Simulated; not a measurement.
Geometry relaxation of MoSe2 (part 1 of 3)

- system: MoSe2 (slab, 6 atoms in the cell)
- method: DFT PBE+D3(BJ), scalar-relativistic, plane waves, PAW, spin-polarised

The structure derives from a Materials Project entry. It belongs to a series of runs on one base structure; here: clean surface, atoms relaxed.

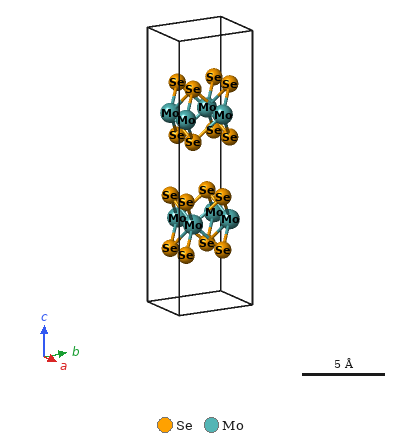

Figure 1. The input geometry (ball-and-stick view of the 2 × 2 repeat of the cell, with the vacuum cut short, seen slightly off an axis). Near neighbours in the crystal (not all of them lie inside the picture): Se has 3 Mo at 2.53 Å; Mo has 6 Se at 2.53 Å.

### Input file
```yaml
crystal:
  lattice:
    - [3.32106295, 0.0, 0.0]
    - [-1.66053147, 2.87612488, 0.0]
    - [0.0, 0.0, 30.0841699134]
  atoms:
    - { symbol: Se, position: [0.66666667, 0.33333334, 0.3324007286] }
    - { symbol: Mo, position: [0.33333333, 0.66666666, 0.3873454012], spin: 1.0 }
    - { symbol: Se, position: [0.66666667, 0.33333334, 0.4423466263] }
    - { symbol: Se, position: [0.33333333, 0.66666666, 0.5576533737] }
    - { symbol: Mo, position: [0.66666667, 0.33333334, 0.6126545988], spin: 1.0 }
    - { symbol: Se, position: [0.33333333, 0.66666666, 0.6675992714] }
basis:
  ecutwfc: 420.0
  fft_grid_basis: typed
kpoints:
  mp_grid: { grid: [9, 9, 1] }
hamiltonian:
  xc: pbe
  dispersion: d3bj
scf:
  occupations: { method: gaussian, width: 0.05 }
output:
  forces: true
  eigenvalues: true
  populations: true
efield:
  axis: 3
  dipole_correction: true
  ramp_width: 0.04
magnetization:
  spin_polarized: true
relax:
  adjacent_minimum: "off"
  f_tol: 0.04
  max_steps: 40
```

Command:
```bash
dft run input.yaml --threads 2 --pin off --max-ram 4423MiB --backend cpu --events-out ev --progress --plain --runs-dir out
```

### Output
```
Engine: dft, x86_64-unknown-linux-gnu
Pseudopotentials: kind: paw
Pseudopotential: Se, paw, valence charge 16, recommended cutoff 420 eV (normal), Se.paw
Pseudopotential: Mo, paw, valence charge 14, recommended cutoff 420 eV (normal), Mo.paw
Functional definition: PBE
  parameter kappa = 0.804
  parameter beta = 0.06672455060314922
  exchange = pbe_x(kappa = kappa, mu = beta*pi^2/3)
  correlation = pbe_c(beta = beta)
Crystal: 6 atoms, lattice volume = 287.358 Å³
Basis set: ecut = 420 eV, 5705 PW (Γ), exchange–correlation on 48×48×432 points (8 copies of the dense FFT grid, shifted against one another)
Bands: 57, of which v1, the nominal top of the filled ones, is band 46 counted from 1 (45 counted from 0)
Symmetry: 6 space group operations
k-points: 12 of 81 (time reversal used)
Non-local potential: Se, projectors of the file, l = 0: 2, l = 1: 2, l = 2: 3, l = 3: 1
Non-local potential: Mo, projectors of the file, l = 0: 3, l = 1: 2, l = 2: 2, l = 3: 1
PAW form: soft (Blöchl's): semilocal exchange-correlation on the pseudo side does not see the compensation charge
PAW one-centre angular grid: Se, 590 points (default); XC on 64 Gauss nodes
PAW one-centre angular grid: Mo, 590 points (default); XC on 64 Gauss nodes
Initial density: superposition of atomic densities (neutral atoms: chi_scale 0, normalization atom)
Starting moments: Σ|m| = 2 μB on 2 of 6 sites
Initial wavefunctions: pseudopotential atomic-orbital guess
Functional: x = pbe(κ = 0.804, μ = 0.2195149727645171), c = pbe(β = 0.06672455060314922)
SCF iter   1: F=—  HF=-31796.109726 eV  |F-HF|=—  |Δ(HF+E_count)|=         —  Δρ=2.54e-2 (↑2.54e-2 ↓1.59e-2)  dr2=5.54e0  dr2_m=2.23e-1  M=0.000 μB ∫|m|=1.145 μB  β_m=0.30  ethr=3.10e-3  p=0.000 e·Å  D=7.56e-14 V/Å  ΔV_dip=-0.00 eV  dr2_dipole=2.25e-8  V_vac-E_F(+/−)=5.42/5.42 eV  ⟨swp⟩=11.3  Hψ=5971  notcnv=0  defer=6
Mixer restart at iter 1: flushing history
efield: sawtooth ramp at fractional position 0.9800 (placed from the atoms, in the widest stretch of the axis that holds none; the zero of the levels goes with the place), width 0.0400; the density the first Hamiltonian is built on has a dipole p = 0.000 e·Å; the dipole correction subtracts the counter field D = 7.56e-14 V/Å, which shifts the + side's vacuum level by -0.00 eV against the − side's; the planar-averaged density in the ramp window peaks in size at 1.1e-5 e/Å³
preconditioner: auto → Resta (q_TF=auto, 2.257 Å⁻¹)  ε∞=3.0  [insulator: Δε(μ)=0.437 eV  Ē_g=9.180 eV  σ=0.050 eV  W_gap=1.00  n_scr=50 (ndim 8)  ℏωp=13.1 eV  f_vac=0.553  D(μ)=0.00/eV (n_scr^D=0)  ε∞_Penn≈3.0  vacuum switching on, ρ_ref=6.1e-3 e/Å³]
spin=Collinear: Resta preconditioning applied to the charge; magnetization (m = ρ↑ − ρ↓) channel mixes plain (no charge-response kernel on spin).
SCF iter   2: F=—  HF=-31794.992701 eV  |F-HF|=—  |Δ(HF+E_count)|=    1.12e0  Δρ=1.48e-2 (↑1.48e-2 ↓9.60e-3)  dr2=1.49e0  dr2_m=1.18e-1  M=0.000 μB ∫|m|=1.011 μB  β_m=0.30  ethr=3.10e-3  p=-0.000 e·Å  D=-1.81e-5 V/Å  ΔV_dip=0.00 eV  dr2_dipole=6.20e-9  V_vac-E_F(+/−)=5.40/5.40 eV  ⟨swp⟩=2.0  Hψ=2049  notcnv=0  defer=68  κ⁻¹=1.0e0(r=1)
SCF iter   3: F=—  HF=-31794.654261 eV  |F-HF|=—  |Δ(HF+E_count)|=   3.38e-1  Δρ=6.37e-3 (↑6.37e-3 ↓5.93e-3)  dr2=2.87e-1  dr2_m=4.15e-2  M=0.000 μB ∫|m|=0.775 μB  β_m=0.30  ethr=1.62e-3  p=-0.000 e·Å  D=-1.48e-6 V/Å  ΔV_dip=0.00 eV  dr2_dipole=3.09e-9  V_vac-E_F(+/−)=5.15/5.15 eV  ⟨swp⟩=2.2  Hψ=1940  notcnv=0  defer=72
density mixer auto → msr1: gapped (density of states about μ 0.25 of a free-electron gas's, 50 screened modes)
SCF iter   4: F=—  HF=-31794.772696 eV  |F-HF|=—  |Δ(HF+E_count)|=         —  Δρ=3.45e-3 (↑3.45e-3 ↓3.16e-3)  dr2=1.46e-2  dr2_m=2.53e-2  M=0.000 μB ∫|m|=0.167 μB  β_m=0.30  ethr=3.12e-4  p=-0.000 e·Å  D=-1.96e-5 V/Å  ΔV_dip=0.00 eV  dr2_dipole=1.89e-8  V_vac-E_F(+/−)=4.67/4.67 eV  ⟨swp⟩=2.9  Hψ=2207  notcnv=0  defer=72
SCF iter   5: F=—  HF=-31794.770077 eV  |F-HF|=—  |Δ(HF+E_count)|=   2.62e-3  Δρ=2.31e-3 (↑2.30e-3 ↓2.31e-3)  dr2=6.23e-3  dr2_m=1.27e-2  M=0.000 μB ∫|m|=0.125 μB  β_m=0.62  ethr=1.59e-5  p=-0.000 e·Å  D=-4.44e-6 V/Å  ΔV_dip=0.00 eV  dr2_dipole=7.14e-10  V_vac-E_F(+/−)=4.66/4.66 eV  ⟨swp⟩=2.0  Hψ=1828  notcnv=0  defer=72
SCF iter   6: F=—  HF=-31794.767533 eV  |F-HF|=—  |Δ(HF+E_count)|=   2.54e-3  Δρ=4.05e-4 (↑2.84e-4 ↓4.05e-4)  dr2=4.94e-4  dr2_m=2.05e-4  M=0.000 μB ∫|m|=0.021 μB  β_m=0.67  ethr=6.77e-6  p=-0.000 e·Å  D=-1.87e-5 V/Å  ΔV_dip=0.00 eV  dr2_dipole=2.35e-8  V_vac-E_F(+/−)=4.59/4.59 eV  ⟨swp⟩=2.5  Hψ=2464  notcnv=0  defer=72
SCF iter   7: F=—  HF=-31794.768006 eV  |F-HF|=—  |Δ(HF+E_count)|=   4.73e-4  Δρ=1.43e-4 (↑6.89e-5 ↓1.43e-4)  dr2=2.43e-4  dr2_m=1.31e-5  M=0.000 μB ∫|m|=0.006 μB  β_m=0.71  ethr=5.37e-7  p=0.000 e·Å  D=2.37e-5 V/Å  ΔV_dip=-0.00 eV  dr2_dipole=3.43e-8  V_vac-E_F(+/−)=4.59/4.59 eV  ⟨swp⟩=2.0  Hψ=2420  notcnv=0  defer=72
SCF iter   8: F=—  HF=-31794.768071 eV  |F-HF|=—  |Δ(HF+E_count)|=   6.46e-5  Δρ=3.25e-5 (↑3.25e-5 ↓2.72e-5)  dr2=5.72e-5  dr2_m=2.65e-7  M=0.000 μB ∫|m|=0.001 μB  β_m=0.64  ethr=2.64e-7  p=-0.000 e·Å  D=-1.92e-5 V/Å  ΔV_dip=0.00 eV  dr2_dipole=2.28e-8  V_vac-E_F(+/−)=4.57/4.57 eV  ⟨swp⟩=2.0  Hψ=1717  notcnv=0  defer=72
iter 9 did not close the SCF: its close was put off for a magnetic moment that had not settled (scf_convergence_deferred on its scf_iter line)
SCF iter   9: F=-31794.768049 eV  HF=-31794.768068 eV  |F-HF|=1.95e-5  |Δ(HF+E_count)|=   2.65e-6  Δρ=4.22e-5 (↑2.22e-5 ↓4.22e-5)  dr2=2.27e-5  dr2_m=3.81e-7  M=0.000 μB ∫|m|=0.002 μB  β_m=0.74  ethr=4.35e-8  p=0.000 e·Å  D=2.28e-6 V/Å  ΔV_dip=-0.00 eV  dr2_dipole=1.01e-9  V_vac-E_F(+/−)=4.57/4.57 eV  ⟨swp⟩=12.0  Hψ=6998  notcnv=0
SCF iter  10: F=-31794.768064 eV  HF=-31794.768067 eV  |F-HF|=2.18e-6  |Δ(HF+E_count)|=   1.63e-6  Δρ=9.12e-6 (↑9.12e-6 ↓8.85e-6)  dr2=2.68e-6  dr2_m=2.20e-9  M=0.000 μB ∫|m|=0.000 μB  ethr=2.46e-8  p=-0.000 e·Å  D=-2.92e-6 V/Å  ΔV_dip=0.00 eV  dr2_dipole=1.11e-9  V_vac-E_F(+/−)=4.57/4.57 eV  ⟨swp⟩=4.1  Hψ=4263  notcnv=0
WARN: the starting moments were not kept: the SCF closed with an absolute magnetisation of 8.1e-5 μB, where they sum to 2 μB in size (2 sites). That is at most 0.1 of that sum. Measured as dr2_m measures the in/out step, that magnetisation stands 3.5e-10 eV from none, at or under the dr2_threshold of 4.0e-5 eV: it is no larger than a step whose dr2_m would equal this threshold. The system may hold no moment; this SCF shows only that its start led to no more than that. To try another start: raise the starting moments (crystal.atoms[].spin, magnetization.per_species, magnetization.initial_magnetization, or on a non-collinear deck that types none of these the spinor_matrix: blocks that start its atoms; where the total moment is fixed, keep their sum and leave initial_magnetization as it is; typed ones take the place of any that the run laid by itself, positive ones on a crystal's lanthanoids without a Hubbard term where scf.initial_density.shell_occupations: [] is typed) or, if the notice of its spin-set hold's release reads "site moments contracting" or "site moments show no strong build", lengthen the hold (scf.mixing.spin_hold: { on: { confirm: 4 } }). Each may lead to a state that holds a moment. A second SCF, from the converged charge density, with the starting moments and any scf.initial_density.shell_occupations laid on it anew, would have followed, and was not run: the deck does not ask for one (magnetization.retry_lost_moments is false, the default). To let it run, set magnetization.retry_lost_moments: true and run the deck again, where that key's refused combinations let it; where memory then withholds it, that run's warning says so.
SCF 1 converged in 10 iterations: F = -31794.768064 eV  dr2 = 2.68e-6
  greatest PAW one-centre occupation: 1.000 electrons in one spin orbital (limit 2), on the Se atom at site 3 (counted from 0), in its partial waves of l = 2
relax step   1: F+E_penalty+E_count = -31794.76806441 eV  Δ(F+E_penalty+E_count) = +0.000e0 eV  max|allowed force component| = 2.025e-1 eV/Å  Δτ_max = 0.0000 Å  (10 SCF iters, dr2 threshold 4.00e-5 eV, accepted)
Initial density: handed on by an earlier stage of this run
Starting moments: Σ|m| = 2 μB on 2 of 6 sites; this step starts from the density that it was given
Initial wavefunctions: those handed on with the density
iter 1 solved again at ethr=3.80e-4 eV; its pass at ethr=3.10e-3 eV (dr2=3.50e-1 eV) is discarded
```

Run time: the PBE+D3(BJ) relaxation behind this (6 atoms in its input) took 49 s (wall time) on 2 threads of Intel Xeon 6975P-C (Granite Rapids), with a peak memory of 0.81 GiB. The host was shared, and the program was a development build.
